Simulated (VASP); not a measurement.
# Neighbours in TiPt₃, shell by shell

TiPt₃, cubic, space group Pm3̄m (No. 221), with a = 3.895 Å. Cell and atoms were relaxed with PBEsol in VASP.

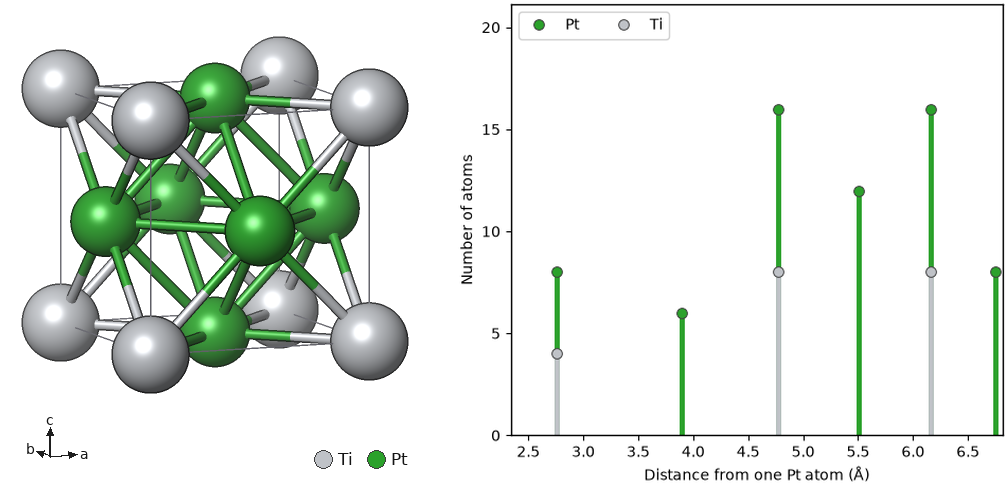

Counting outward from one Pt, the atoms come in shells: 8 Pt at 2.75 Å, 4 Ti at 2.75 Å, 6 Pt at 3.89 Å and 16 Pt at 4.77 Å. These are the distances at which a pair distribution function of the crystal peaks. The nearest atoms are Pt themselves.

```
distance (Å)  element  atoms
       2.754       Pt      8
       2.754       Ti      4
       3.895       Pt      6
       4.770       Pt     16
       4.770       Ti      8
       5.508       Pt     12
       6.158       Pt     16
       6.158       Ti      8
       6.746       Pt      8
```

Cost of the run (VASP, cell relaxation, PBEsol, TiPt3, 4 atoms, k-mesh 6×6×6, cutoff 400 eV): 10 s of wall time on 4 MPI ranks of Intel Xeon 6975P-C (Granite Rapids), shared host.
